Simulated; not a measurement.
**Au2S (Pn-3m) as a reference phase**

A reference phase for chemical potentials: Au2S (Pn-3m).

Program: an electronic-structure code. Level of theory: plane-wave PAW DFT, r2SCAN; relaxation of a reference phase for chemical potentials; PAW set soft_1. Results are calculated unless marked as measured.

### 1. The starting structure

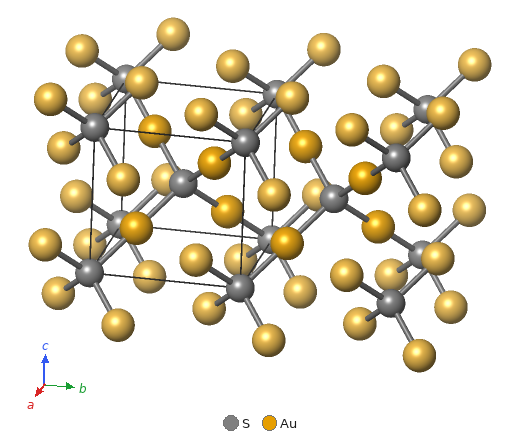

The starting structure, seen slightly off an axis (sulfur grey, gold orange). 1×2×1 cells are drawn. Some periodic images of atoms are drawn too.

### 2. Reference phase

Lattice and positions are set free, within the symmetry that the program keeps.

r2scan/input.yaml reads:

```yaml
crystal:
  lattice:
    - [5.2739822, 0.0, 0.0]
    - [0.0, 5.2739822, 0.0]
    - [0.0, 0.0, 5.2739822]
  atoms:
    - { symbol: S, position: [0.0, 0.0, 0.0] }
    - { symbol: S, position: [0.5, 0.5, 0.5] }
    - { symbol: Au, position: [0.25, 0.25, 0.75] }
    - { symbol: Au, position: [0.75, 0.25, 0.25] }
    - { symbol: Au, position: [0.25, 0.75, 0.25] }
    - { symbol: Au, position: [0.75, 0.75, 0.75] }
basis:
  ecutwfc: 500
  xc_grid: 2
hamiltonian:
  xc: r2scan
  pseudopotentials: { kind: paw, paw: { folder: soft_1 } }
kpoints:
  mp_grid: { grid: [5, 5, 5] }
scf:
  occupations: { method: fermi_dirac, width: 0.01 }
  max_iter: 150
output:
  forces: true
  stress: true
relax:
  f_tol: 0.01
  max_steps: 60
  cell: {}
checkpoint:
  write: "../r2scan.run"
  compress: false
  write_wavefunctions: false
  write_every: 100000
```

Started as:

```bash
$ dft run input.yaml --threads 4 --pin off --max-ram 6594MiB --backend cpu --events-out ev --progress --plain --runs-dir out
```

Numbers of over 12 decimals in the logs are rounded to 6 here.

What it wrote:

```text
[... repeated set-up lines and file paths are left out, and long positions are rounded to six places ...]
Engine: dft, x86_64-unknown-linux-gnu
Pseudopotentials: kind: paw
Pseudopotential: S, paw, valence charge 6, recommended cutoff 500 eV (meta_gga), soft_1/S.paw
Pseudopotential: Au, paw, valence charge 19, recommended cutoff 500 eV (meta_gga), soft_1/Au.paw
Functional definition: r2SCAN
  parameter k0 = 0.174
  parameter k1 = 0.065
  parameter a1 = 4.9479
  exchange = r2scan_x(k0 = k0, k1 = k1, a1 = a1)
  correlation = r2scan_c
Crystal: 6 atoms, lattice volume = 146.695 Å³
Basis set: ecut = 500 eV, 3743 PW (Γ), exchange–correlation on 80×80×80 points (8 copies of the dense FFT grid, shifted against one another)
Bands: 53, of which v1, the nominal top of the filled ones, is band 44 counted from 1 (43 counted from 0)
Symmetry: 48 space group operations
Space group: Pn-3m (ITA 224), of the structure as read, at distance tolerance 5.3e-5 Å
k-points: 10 of 125
Non-local potential: S, projectors of the file, l = 0: 2, l = 1: 2, l = 2: 1
Non-local potential: Au, projectors of the file, l = 0: 3, l = 1: 2, l = 2: 2, l = 3: 1
PAW form: soft (Blöchl's): semilocal exchange-correlation on the pseudo side does not see the compensation charge
PAW frozen core: S, regenerated for the run's functional (the file was generated under x = pbe(κ = 0.804, μ = 0.219515), c = pbe(β = 0.066725))
PAW frozen core: Au, regenerated for the run's functional (the file was generated under x = pbe(κ = 0.804, μ = 0.219515), c = pbe(β = 0.066725))
PAW one-centre angular grid: S, 302 points (default); XC on 160 Gauss nodes
PAW one-centre angular grid: Au, 590 points (default); XC on 160 Gauss nodes
Initial density: superposition of atomic densities (chi_scale 0.1, normalization cell, long waves kept (reshape's long-wave potential 0.00 eV rms))
Initial wavefunctions: pseudopotential atomic-orbital guess
Functional: x = r2scan, c = r2scan; τ floored in thin density (d = 2e-4 eV/Å³)
SCF iter   1: F=—  HF=-54473.294316 eV  |F-HF|=—  |Δ(HF+E_count)|=         —  Δρ=4.77e-2  dr2=2.86e0  dr2_τ=1.73e-1  ethr=3.10e-3  ⟨swp⟩=8.6  Hψ=2298  notcnv=0
preconditioner: auto → Resta (q_TF=auto, 2.506 Å⁻¹)  ε∞=7.4  [insulator: Δε(μ)=1.913 eV  Ē_g=9.058 eV  σ=0.010 eV  W_gap=1.00  n_scr=32 (ndim 8)  ℏωp=22.9 eV  f_vac=0.033  D(μ)=0.00/eV (n_scr^D=0)  ε∞_Penn≈7.4]
SCF iter   2: F=—  HF=-54472.829113 eV  |F-HF|=—  |Δ(HF+E_count)|=   4.65e-1  Δρ=2.02e-2  dr2=2.89e-1  dr2_τ=6.58e-2  ethr=3.10e-3  ⟨swp⟩=3.0  Hψ=905  notcnv=0  defer=28
SCF iter   3: F=—  HF=-54472.846427 eV  |F-HF|=—  |Δ(HF+E_count)|=   1.73e-2  Δρ=7.25e-3  dr2=2.86e-2  dr2_τ=2.63e-3  ethr=3.28e-4  ⟨swp⟩=3.0  Hψ=846  notcnv=0  defer=18
automatic band count: iteration 3 solves 52 bands in place of 53: the levels show a gap, and the empty bands left out lie too high to hold charge; the band table lists the bands solved (type scf.n_extra_bands for more)
SCF iter   4: F=—  HF=-54472.856282 eV  |F-HF|=—  |Δ(HF+E_count)|=   9.86e-3  Δρ=8.76e-4  dr2=8.34e-4  dr2_τ=8.93e-5  ethr=3.25e-5  ⟨swp⟩=2.2  Hψ=885  notcnv=0  defer=18
SCF iter   5: F=—  HF=-54472.856434 eV  |F-HF|=—  |Δ(HF+E_count)|=   1.52e-4  Δρ=1.95e-4  dr2=6.38e-5  dr2_τ=4.45e-6  ethr=9.48e-7  ⟨swp⟩=2.1  Hψ=770  notcnv=0  defer=18
SCF iter   6: F=—  HF=-54472.856462 eV  |F-HF|=—  |Δ(HF+E_count)|=   2.77e-5  Δρ=4.97e-5  dr2=4.79e-6  dr2_τ=1.19e-7  ethr=7.25e-8  ⟨swp⟩=3.0  Hψ=988  notcnv=0  defer=18
SCF iter   7: F=—  HF=-54472.856464 eV  |F-HF|=—  |Δ(HF+E_count)|=   1.66e-6  Δρ=1.32e-5  dr2=3.40e-7  dr2_τ=3.78e-8  ethr=5.44e-9  ⟨swp⟩=2.9  Hψ=796  notcnv=0  defer=18
SCF iter   8: F=-54472.856464 eV  HF=-54472.856464 eV  |F-HF|=6.62e-9  |Δ(HF+E_count)|=   3.77e-9  Δρ=3.07e-6  dr2=1.50e-8  dr2_τ=1.88e-9  ethr=1.14e-10  ⟨swp⟩=5.0  Hψ=1951  notcnv=0
SCF 1 converged in 8 iterations: F = -54472.856464 eV  dr2 = 1.50e-8
  greatest PAW one-centre occupation: 1.001 electrons in one spin orbital (limit 2), on the Au atom at site 5 (counted from 0), in its partial waves of l = 0
relax step   1: F+E_penalty+E_count = -54472.85646369 eV  Δ(F+E_penalty+E_count) = +0.000e0 eV  max|allowed force component| = 6.168e-18 eV/Å  Δτ_max = 0.0000 Å  P = +0.209 GPa  Ω = 146.695 Å³  (8 SCF iters, dr2 threshold 1.00e-7 eV, accepted)
[... the SCF cycles and remarks between the steps are left out from here to the last step ...]
relax step   2: F+E_penalty+E_count = -54472.85663968 eV  Δ(F+E_penalty+E_count) = -1.760e-4 eV  max|allowed force component| = 4.395e-17 eV/Å  Δτ_max = 0.0000 Å  P = +0.004 GPa  Ω = 147.076 Å³  energy of the carried Pulay correction = -7.655e-5 eV  (4 SCF iters, dr2 threshold 1.09e-7 eV, accepted)
Initial wavefunctions: pseudopotential atomic-orbital guess (no wavefunctions were taken with the density)
iter 1 solved again at ethr=4.53e-7 eV; its pass at ethr=3.10e-3 eV (dr2=3.99e-4 eV) is discarded
SCF iter   1: F=—  HF=-54472.856738 eV  |F-HF|=—  |Δ(HF+E_count)|=         —  Δρ=1.12e-5  dr2=6.48e-8  dr2_τ=4.76e-8  ethr=4.53e-7  ⟨swp⟩=4.3  Hψ=3887  notcnv=0
eigensolver tolerance schedule: the retry pair's looser diagonalisation over-reported the residual by 6158.92 of it (diagonalisation noise at 9.09 of the residual, at the tolerance the schedule requests for it); [...]
SCF iter   2: F=—  HF=-54472.856744 eV  |F-HF|=—  |Δ(HF+E_count)|=   5.76e-6  Δρ=5.59e-6  dr2=1.63e-8  dr2_τ=8.79e-9  ethr=7.36e-11  ⟨swp⟩=3.9  Hψ=1274  notcnv=0
SCF iter   3: F=—  HF=-54472.856744 eV  |F-HF|=—  |Δ(HF+E_count)|=   5.91e-8  Δρ=1.05e-6  dr2=1.52e-9  dr2_τ=2.23e-10  ethr=1.86e-11  ⟨swp⟩=2.0  Hψ=800  notcnv=0
SCF iter   4: F=—  HF=-54472.856744 eV  |F-HF|=—  |Δ(HF+E_count)|=  7.35e-10  Δρ=4.31e-7  dr2=3.13e-10  dr2_τ=1.85e-11  ethr=1.73e-12  ⟨swp⟩=2.3  Hψ=816  notcnv=0
SCF iter   5: F=-54472.856744 eV  HF=-54472.856744 eV  |F-HF|=3.64e-11  |Δ(HF+E_count)|=  1.82e-10  Δρ=1.59e-7  dr2=5.38e-11  dr2_τ=6.86e-12  ethr=1.00e-12  ⟨swp⟩=4.0  Hψ=2079  notcnv=0
SCF 3 converged in 5 iterations: F = -54472.856744 eV  dr2 = 5.38e-11
relax step   3: F+E_penalty+E_count = -54472.85674387 eV  Δ(F+E_penalty+E_count) = -1.042e-4 eV  max|allowed force component| = 4.472e-17 eV/Å  Δτ_max = 0.0000 Å  P = +0.005 GPa  Ω = 147.076 Å³  stress off target by 4.57e-3 GPa  SCF on the basis re-selected at this cell (its energy is not comparable with the rows above)  (5 SCF iters)
basis re-selected at this cell: Δ(F+E_penalty+E_count) = -1.042e-4 eV, ΔP = +0.001 GPa vs the last step (what re-selecting the basis moved, of the pressure what is left beyond the Pulay correction that the steps carried, after the strain that the cell walked [...]
SCF converged after 5 iterations
Free energy (F): -54472.856744 eV
Harris-Foulkes:  -54472.856744 eV  (|F-HF|=3.64e-11)
Internal energy: -54472.856744 eV  (E = F + TS)
E sigma→0 (E₀):  -54472.856744 eV
Fermi energy:    9.795624 eV
--- Per-component energies (eV) ---
  E_band       = -1668.560936
  E_kinetic    = 2529.583853
  E_local      = -10921.744418  (includes V_loc(G=0)·N_el)
  E_nonlocal   = 463.211814
  E_hartree    = 4590.584104
  E_xc         = -989.122521
  E_vxc        = -1342.390118  (∫ρ·V_xc dr)
  E_paw        = -40257.971703  (= ΣΔE_a)
  E_vpaw       = -1669.339853  (= ΣTr[D̂ρ^β])
  E_aug_tail   = 0.000591  (compensation charges beyond the density's cutoff)
  E_vtau       = 90.948246  (kinetic-family band-sum trace: ∫τ·v_τ [+ j·A + Jᵃ·Aᵃ] dr)
  E_ewald      = -9886.473139
  E_core_change = -0.925326  (= ΣΔE_core)
  E_smearing   = -0.000000  (= −TS)
  E_closure    = -0.000000  (closes the sum)
  Σ components = -54472.856744   (vs F -54472.856744, Δ=0.00e0)
--- Forces (eV/Å), atoms counted from 1 ---
  atom   1  S     -0.00000000    -0.00000000    -0.00000000
  atom   2  S      0.00000000     0.00000000     0.00000000
  atom   3  Au     0.00000000     0.00000000     0.00000000
  atom   4  Au     0.00000000    -0.00000000    -0.00000000
  atom   5  Au    -0.00000000    -0.00000000     0.00000000
  atom   6  Au    -0.00000000     0.00000000     0.00000000
  max |Σ_I F_I| component: 9.25e-18 eV/Å
--- Stress (GPa, compression-positive) ---
        0.004569       0.000000      -0.000000
        0.000000       0.004569       0.000000
       -0.000000       0.000000       0.004569
  P = ⅓ Tr σ = 0.0046 GPa (0.046 kbar)
--- Relaxed structure (2 steps of the walk, 2 accepted, 1 SCFs on fresh bases) ---
  F+E_penalty+E_count = -54472.85674387 eV   max|allowed force component| = 4.472e-17 eV/Å   (the final SCF, on the basis selected at the relaxed cell)
  cell:  # Å, volume = 147.0755 Å³
    - [5.278536, 0, 0]
    - [0, 5.278536, 0]
    - [0, 0, 5.278536]
  atoms:
    - { symbol: S, position: [0, 0, 0] }
    - { symbol: S, position: [0.500000, 0.500000, 0.500000] }
    - { symbol: Au, position: [0.250000, 0.250000, 0.750000] }
    - { symbol: Au, position: [0.750000, 0.250000, 0.250000] }
    - { symbol: Au, position: [0.250000, 0.750000, 0.250000] }
    - { symbol: Au, position: [0.750000, 0.750000, 0.750000] }
```

Run time: 4.1 s. Hardware: 4 threads of Intel Xeon Platinum 8559C (Emerald Rapids), shared host; peak memory 0.65 GiB; 15 s of CPU time.

Little changed from the start: no atom moved by 0.005 Å and no cell edge by 0.1 %.

This step gave:

| Property | Result |
| --- | --- |
| energy per atom on the program's zero | -9078.8095 eV |

### 3. Summary of results

| Property | Result |
| --- | --- |
| formation energy from S (Pnnm) and Au (fcc) | -0.115 eV/atom |
| volume per atom, start and end | 24.45 and 24.51 Å³ |
| cell vectors at the end, lengths | 5.279, 5.279, 5.279 Å |

In words: The energy per atom is on the program's own zero and has a meaning only in differences between runs alike.

[Logs are printed without paths, hosts, clocks, repeated set-up lines and the standing remarks that a program may print on its own settings, such as how far it seeks lower states.]

[Elemental Th, Pa, Ac and Ra were run at their measured lattice, without relaxation.]

[Hosts, paths, dates, database ids (printed as entryN), source tags and the programs' standing remarks are cut or masked in the printed files.]
